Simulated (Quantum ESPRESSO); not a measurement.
## GaAs (F-43m): phonons against volume

Wanted: mode Grüneisen parameters of GaAs and a free-energy fit over volumes.

Measurements to reproduce:
- volume expansion coefficient 16.2 1e-6/K, heat capacity C_P per formula unit 46.8 J/mol/K and bulk modulus 74.8 GPa near room temperature (given in “High-Throughput Prediction of Finite-Temperature Properties using the Quasi-Harmonic Approximation”, 2016, arXiv:1603.06924)

Program: Quantum ESPRESSO 7.5. Level of theory: DFT LDA, scalar-relativistic, plane waves, PseudoDojo norm-conserving pseudopotentials. Results are calculated unless marked as measured.

**1. The structure**

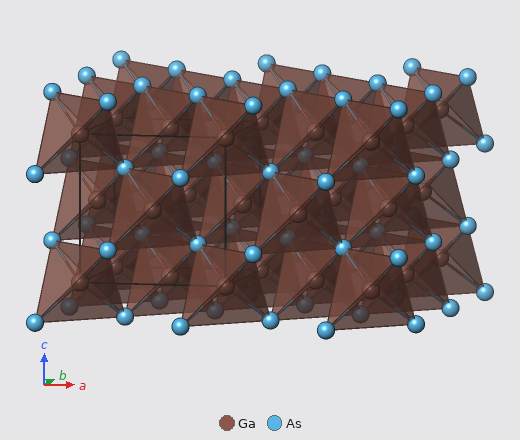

The starting structure, seen slightly off an axis (gallium brown, arsenic blue). 2×2×1 cells are drawn. This picture shows the conventional cell, with its axes. Some periodic images of atoms are drawn too.

**2. A first coarse run**

A cheap single point shows whether the cell is a metal or an insulator and how far it is from rest; that sets the k-mesh and the occupations of what follows.

Input file probe.in:

```
&CONTROL
  calculation = 'scf'
  prefix      = 'x'
  outdir      = './tmp'
  pseudo_dir  = './pseudo'
  tprnfor     = .true.
  tstress     = .true.
  verbosity   = 'high'
/
&SYSTEM
  ibrav       = 0
  nat         = 2
  ntyp        = 2
  ecutwfc     = 80.0
  occupations = 'smearing'
  smearing    = 'gaussian'
  degauss     = 0.01
/
&ELECTRONS
  conv_thr         = 1.0d-07
  mixing_beta      = 0.7
  electron_maxstep = 100
/
ATOMIC_SPECIES
 Ga     69.7230  Ga.upf
 As     74.9216  As.upf
CELL_PARAMETERS angstrom
     0.000000000    2.826850000    2.826850000
     2.826850000    0.000000000    2.826850000
     2.826850000    2.826850000    0.000000000
ATOMIC_POSITIONS crystal
 Ga     0.000000000   0.000000000   0.000000000
 As     0.250000000   0.250000000   0.250000000
K_POINTS automatic
 6 6 6 0 0 0
```

Launch:

```
$ OMP_NUM_THREADS=1 mpirun -n 8 pw.x -nk 8 -in probe.in > probe.out
```

Output:

```text
Program PWSCF v.7.5

     This program is part of the open-source Quantum ESPRESSO suite
     for quantum simulation of materials; please cite
         "P. Giannozzi et al., J. Phys.:Condens. Matter 21 395502 (2009);
         "P. Giannozzi et al., J. Phys.:Condens. Matter 29 465901 (2017);
         "P. Giannozzi et al., J. Chem. Phys. 152 154105 (2020);
     in publications or presentations arising from this work. More details at

     Message from routine setup:
     using ibrav=0 with symmetry is DISCOURAGED, use correct ibrav instead

     G-vector sticks info
     --------------------
     sticks:   dense  smooth     PW     G-vecs:    dense   smooth      PW
     Sum        1261    1261    367                29603    29603    4645

     Using Slab Decomposition

     bravais-lattice index     =            0
     lattice parameter (alat)  =       7.5547  a.u.
     unit-cell volume          =     304.8842 (a.u.)^3
     number of atoms/cell      =            2
     number of atomic types    =            2
     number of electrons       =        28.00
     number of Kohn-Sham states=           18
     kinetic-energy cutoff     =      80.0000  Ry
     charge density cutoff     =     320.0000  Ry
     scf convergence threshold =      1.0E-07
     mixing beta               =       0.7000
     number of iterations used =            8  plain     mixing
     Exchange-correlation= SLA  PW   NOGX NOGC
                           (   1   4   0   0   0   0   0)

     celldm(1)=   7.554690  celldm(2)=   0.000000  celldm(3)=   0.000000
     celldm(4)=   0.000000  celldm(5)=   0.000000  celldm(6)=   0.000000

     crystal axes: (cart. coord. in units of alat)
               a(1) = (   0.000000   0.707107   0.707107 )
               a(2) = (   0.707107   0.000000   0.707107 )
               a(3) = (   0.707107   0.707107   0.000000 )

     reciprocal axes: (cart. coord. in units 2 pi/alat)
               b(1) = ( -0.707107  0.707107  0.707107 )
               b(2) = (  0.707107 -0.707107  0.707107 )
               b(3) = (  0.707107  0.707107 -0.707107 )

     PseudoPot. # 1 for Ga read from file:
     ./pseudo/Ga.upf
     Pseudo is Norm-conserving + core correction, Zval = 13.0
     Using radial grid of 1858 points,  6 beta functions with:
                l(1) =   0
                l(2) =   0
                l(3) =   1
                l(4) =   1
                l(5) =   2
                l(6) =   2

     PseudoPot. # 2 for As read from file:
     ./pseudo/As.upf
     Pseudo is Norm-conserving + core correction, Zval = 15.0
     Using radial grid of 1326 points,  6 beta functions with:
                l(1) =   0
                l(2) =   0
                l(3) =   1
                l(4) =   1
                l(5) =   2
                l(6) =   2

     atomic species   valence    mass     pseudopotential
     Ga               13.00    69.72300     Ga( 1.00)
     As               15.00    74.92160     As( 1.00)

     24 Sym. Ops. (no inversion) found

                                    s                        frac. trans.

      isym =  1     identity

 cryst.   s( 1) = (     1          0          0      )
                  (     0          1          0      )
                  (     0          0          1      )

 cart.    s( 1) = (  1.0000000 -0.0000000  0.0000000 )
                  ( -0.0000000  1.0000000  0.0000000 )
                  ( -0.0000000  0.0000000  1.0000000 )

      isym =  2     180 deg rotation - cart. axis [0,0,1]

 cryst.   s( 2) = (     0          1         -1      )
                  (     1          0         -1      )
                  (     0          0         -1      )

 cart.    s( 2) = ( -1.0000000  0.0000000  0.0000000 )
                  (  0.0000000 -1.0000000  0.0000000 )
                  (  0.0000000 -0.0000000  1.0000000 )

      isym =  3     180 deg rotation - cart. axis [0,1,0]

 cryst.   s( 3) = (     0         -1          1      )
                  (     0         -1          0      )
                  (     1         -1          0      )

 cart.    s( 3) = ( -1.0000000 -0.0000000 -0.0000000 )
                  (  0.0000000  1.0000000 -0.0000000 )
                  (  0.0000000  0.0000000 -1.0000000 )

      isym =  4     180 deg rotation - cart. axis [1,0,0]

 cryst.   s( 4) = (    -1          0          0      )
                  (    -1          0          1      )
                  (    -1          1          0      )

 cart.    s( 4) = (  1.0000000  0.0000000 -0.0000000 )
                  ( -0.0000000 -1.0000000 -0.0000000 )
                  ( -0.0000000 -0.0000000 -1.0000000 )

      isym =  5     120 deg rotation - cart. axis [-1,-1,-1]

 cryst.   s( 5) = (     0          0          1      )
[...]
cart.    s( 5) = (  0.0000000  1.0000000 -0.0000000 )
[...]
isym =  6     120 deg rotation - cart. axis [-1,1,1]

 cryst.   s( 6) = (     1         -1          0      )
[...]
cart.    s( 6) = ( -0.0000000 -1.0000000 -0.0000000 )
[...]
isym =  7     120 deg rotation - cart. axis [1,1,-1]

 cryst.   s( 7) = (    -1          1          0      )
[...]
cart.    s( 7) = ( -0.0000000  1.0000000  0.0000000 )
[...]
isym =  8     120 deg rotation - cart. axis [1,-1,1]

 cryst.   s( 8) = (     0          0         -1      )
[...]
cart.    s( 8) = (  0.0000000 -1.0000000  0.0000000 )
[...]
isym =  9     120 deg rotation - cart. axis [1,1,1]

 cryst.   s( 9) = (     0          1          0      )
[...]
cart.    s( 9) = ( -0.0000000  0.0000000  1.0000000 )
[...]
isym = 10     120 deg rotation - cart. axis [-1,1,-1]

 cryst.   s(10) = (    -1          0          1      )
[...]
cart.    s(10) = (  0.0000000 -0.0000000  1.0000000 )
[...]
isym = 11     120 deg rotation - cart. axis [1,-1,-1]

 cryst.   s(11) = (     1          0         -1      )
[...]
cart.    s(11) = (  0.0000000  0.0000000 -1.0000000 )
[...]
isym = 12     120 deg rotation - cart. axis [-1,-1,1]

 cryst.   s(12) = (     0         -1          0      )
[...]
cart.    s(12) = ( -0.0000000 -0.0000000 -1.0000000 )
[...]
isym = 13     inv. 180 deg rotation - cart. axis [1,1,0]

 cryst.   s(13) = (     1          0         -1      )
[...]
cart.    s(13) = (  0.0000000 -1.0000000  0.0000000 )
[...]
-6.3447  -6.3447  -3.1499   3.0524   7.5639   7.5639   9.5540  13.1477
    13.1477  15.5830

     occupation numbers
     1.0000   1.0000   1.0000   1.0000   1.0000   1.0000   1.0000   1.0000
     1.0000   1.0000   1.0000   1.0000   1.0000   1.0000   0.0000   0.0000
     0.0000   0.0000

          k =-0.3536-0.3536 0.3536 (  3708 PWs)   bands (ev):

   -26.8219 -26.8212 -26.8212 -26.8116 -26.8116  -6.5025  -6.4050  -6.4050
    -6.3425  -6.3425  -2.5360   1.7971   7.3488   7.3488   9.3350  13.0898
    13.0898  16.0753

     occupation numbers
     1.0000   1.0000   1.0000   1.0000   1.0000   1.0000   1.0000   1.0000
     1.0000   1.0000   1.0000   1.0000   1.0000   1.0000   0.0000   0.0000
     0.0000   0.0000

          k = 0.2357 0.0000-0.0000 (  3667 PWs)   bands (ev):

[...]
13.7232  13.7232

     occupation numbers
[...]
0.0000   0.0000

          k = 0.3536 0.1179-0.1179 (  3684 PWs)   bands (ev):

[...]
14.0678  14.5192

     occupation numbers
[...]
0.0000   0.0000

          k =-0.2357-0.4714 0.4714 (  3676 PWs)   bands (ev):

[...]
14.2283  15.4362

     occupation numbers
[...]
0.0000   0.0000

          k =-0.1179-0.3536 0.3536 (  3690 PWs)   bands (ev):

[...]
13.7678  15.5017

     occupation numbers
[...]
0.0000   0.0000

          k = 0.0000-0.2357 0.2357 (  3703 PWs)   bands (ev):

[...]
occupation numbers
[...]
k = 0.4714 0.0000-0.0000 (  3663 PWs)   bands (ev):

[...]
occupation numbers
[...]
k =-0.1179-0.5893 0.5893 (  3680 PWs)   bands (ev):

[...]
occupation numbers
[...]
k =-0.0000-0.4714 0.4714 (  3685 PWs)   bands (ev):

[...]
occupation numbers
[...]
k =-0.7071 0.0000 0.0000 (  3692 PWs)   bands (ev):

[...]
18.5338  18.5340

     occupation numbers
[...]
0.0000   0.0000

          k =-0.2357-0.4714 0.7071 (  3694 PWs)   bands (ev):

[...]
13.5072  16.2428

     occupation numbers
[...]
0.0000   0.0000

          k =-0.1179-0.3536 0.5893 (  3688 PWs)   bands (ev):

   -26.8218 -26.8214 -26.8205 -26.8118 -26.8113  -6.5159  -6.3966  -6.3857
    -6.3541  -6.3430  -1.9893   1.9359   4.8069   6.0221  12.0029  12.7611
    14.6102  15.8025

     occupation numbers
     1.0000   1.0000   1.0000   1.0000   1.0000   1.0000   1.0000   1.0000
     1.0000   1.0000   1.0000   1.0000   1.0000   1.0000   0.0000   0.0000
     0.0000   0.0000

          k =-0.7071 0.2357 0.0000 (  3680 PWs)   bands (ev):

   -26.8223 -26.8209 -26.8203 -26.8120 -26.8110  -6.5248  -6.3885  -6.3797
    -6.3609  -6.3396  -1.7582   1.7457   5.1296   5.2707  11.6711  11.8573
    15.5062  15.8119

     occupation numbers
     1.0000   1.0000   1.0000   1.0000   1.0000   1.0000   1.0000   1.0000
     1.0000   1.0000   1.0000   1.0000   1.0000   1.0000   0.0000   0.0000
     0.0000   0.0000

     the Fermi energy is     8.6595 ev

!    total energy              =    -364.72231475 Ry
     estimated scf accuracy    <       0.00000002 Ry
     smearing contrib. (-TS)   =      -0.00003123 Ry
     internal energy E=F+TS    =    -364.72228352 Ry

     The total energy is F=E-TS. E is the sum of the following terms:
     one-electron contribution =    -193.15163938 Ry
     hartree contribution      =     114.69972673 Ry
     xc contribution           =     -87.91753709 Ry
     ewald contribution        =    -198.35283378 Ry

     convergence has been achieved in   6 iterations

     Forces acting on atoms (cartesian axes, Ry/au):

     atom    1 type  1   force =     0.00000000   -0.00000000   -0.00000000
     atom    2 type  2   force =     0.00000000    0.00000000   -0.00000000
     The non-local contrib.  to forces
     atom    1 type  1   force =     0.00000000   -0.00000000    0.00000000
     atom    2 type  2   force =    -0.00000000   -0.00000000    0.00000000
     The ionic contribution  to forces
     atom    1 type  1   force =     0.00000000    0.00000000   -0.00000000
     atom    2 type  2   force =    -0.00000000    0.00000000   -0.00000000
     The local contribution  to forces
     atom    1 type  1   force =     0.00000000   -0.00000000    0.00000000
     atom    2 type  2   force =     0.00000000    0.00000000    0.00000000
     The core correction contribution to forces
     atom    1 type  1   force =     0.00000000    0.00000000    0.00000000
     atom    2 type  2   force =     0.00000000   -0.00000000    0.00000000
     The Hubbard contrib.    to forces
     atom    1 type  1   force =     0.00000000    0.00000000    0.00000000
     atom    2 type  2   force =     0.00000000    0.00000000    0.00000000
     The SCF correction term to forces
     atom    1 type  1   force =    -0.00000000   -0.00000000   -0.00000000
     atom    2 type  2   force =    -0.00000000    0.00000000    0.00000000

     Total force =     0.000000     Total SCF correction =     0.000000

     Computing stress (Cartesian axis) and pressure

          total   stress  (Ry/bohr**3)                   (kbar)     P=      -21.10
  -0.00014344   0.00000000  -0.00000000          -21.10        0.00       -0.00
   0.00000000  -0.00014344   0.00000000            0.00      -21.10        0.00
   0.00000000  -0.00000000  -0.00014344            0.00       -0.00      -21.10

     kinetic stress (kbar)  89158.77     -0.00     -0.00
                               -0.00  89158.77     -0.00
                               -0.00     -0.00  89158.77

     local   stress (kbar)  -1502.95     -0.00      0.00
                               -0.00  -1502.95      0.00
                                0.00      0.00  -1502.95

     nonloc. stress (kbar) -64552.99     -0.00     -0.00
                               -0.00 -64552.99      0.00
                               -0.00      0.00 -64552.99

     hartree stress (kbar)  18447.35     -0.00      0.00
                               -0.00  18447.35      0.00
                                0.00      0.00  18447.35

     exc-cor stress (kbar)  14051.60      0.00      0.00
                                0.00  14051.60      0.00
                                0.00      0.00  14051.60

     corecor stress (kbar) -23721.46     -0.00      0.00
                               -0.00 -23721.46     -0.00
                                0.00     -0.00 -23721.46

     ewald   stress (kbar) -31901.41      0.00      0.00
                                0.00 -31901.41      0.00
                                0.00      0.00 -31901.41

     hubbard stress (kbar)      0.00      0.00      0.00
                                0.00      0.00      0.00
                                0.00      0.00      0.00

     DFT-D   stress (kbar)      0.00      0.00      0.00
[...]
XDM     stress (kbar)      0.00      0.00      0.00
[...]
dft-nl  stress (kbar)      0.00      0.00      0.00
                                0.00      0.00      0.00
                                0.00      0.00      0.00

     TS-vdW  stress (kbar)      0.00      0.00      0.00
                                0.00      0.00      0.00
                                0.00      0.00      0.00

     MDB     stress (kbar)      0.00      0.00      0.00
                                0.00      0.00      0.00
                                0.00      0.00      0.00

     3D-RISM stress (kbar)      0.00      0.00      0.00
                                0.00      0.00      0.00
                                0.00      0.00      0.00

     Writing all to output data dir ./tmp/x.save/ :
     XML data file, charge density, pseudopotentials, collected wavefunctions

   JOB DONE.
```

Elapsed: 2.9 s, on 8 MPI ranks of Arm Neoverse V1, shared host.

This step gave:

| Quantity | Value |
| --- | --- |
| volume per atom | 22.59 Å³ |
| pressure | -2.110 GPa |
| gap on the k-mesh | 0.2761 eV |

The start is under -2.1 GPa at this level and looks like an insulator or semiconductor on this mesh.

(Continued in part 2 of 7.)

[Logs are printed without paths, hosts, clocks, repeated set-up lines and the standing remarks that a program may print on its own settings, such as how far it seeks lower states.]

[Hosts, paths, dates, database ids (printed as entryN), source tags and the programs' standing remarks are cut or masked in the printed files.]

[A step with changed settings may run another functional than the one named; its input shows which.]

[Of the runs on displaced cells, only some may be shown.]
